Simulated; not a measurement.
# Which axis? Three views of BPBr₆

BPBr₆, orthorhombic, space group Pnma (No. 62); a = 12.546 Å, b = 11.293 Å and c = 7.202 Å. Cell and atoms were relaxed with r²SCAN.

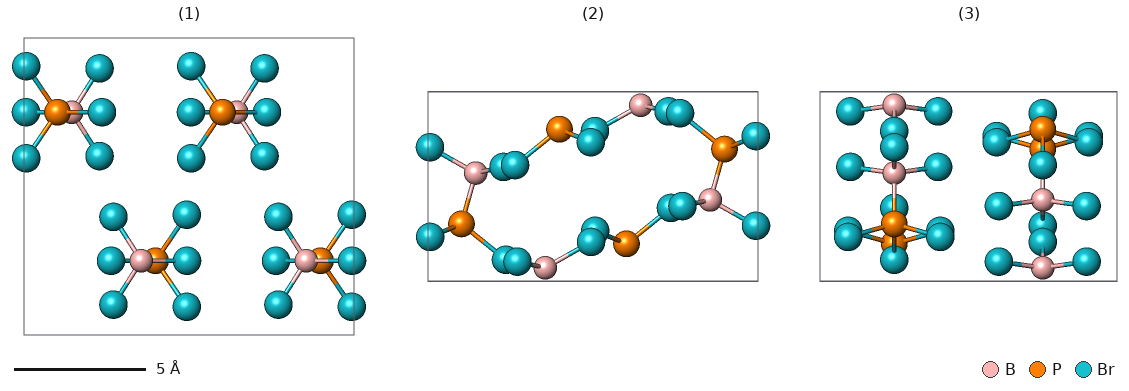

**Panel (1) looks down which axis?** Down c: its outline is spanned by a and b (12.55 by 11.29 Å), which the scale bar confirms.

**Panel (2) looks down which axis?** Down b: its outline is spanned by a and c (12.55 by 7.20 Å), which the scale bar confirms.

**Panel (3) looks down which axis?** Down a: its outline is spanned by b and c (11.29 by 7.20 Å), which the scale bar confirms.

The run says nothing on whether this crystal structure is the stable one.

Run time: 5.8 min on 4 threads of Arm Neoverse V1, shared host (cell relaxation, r2SCAN, BPBr6, 32 atoms, k-mesh 3×3×4, cutoff 500 eV).
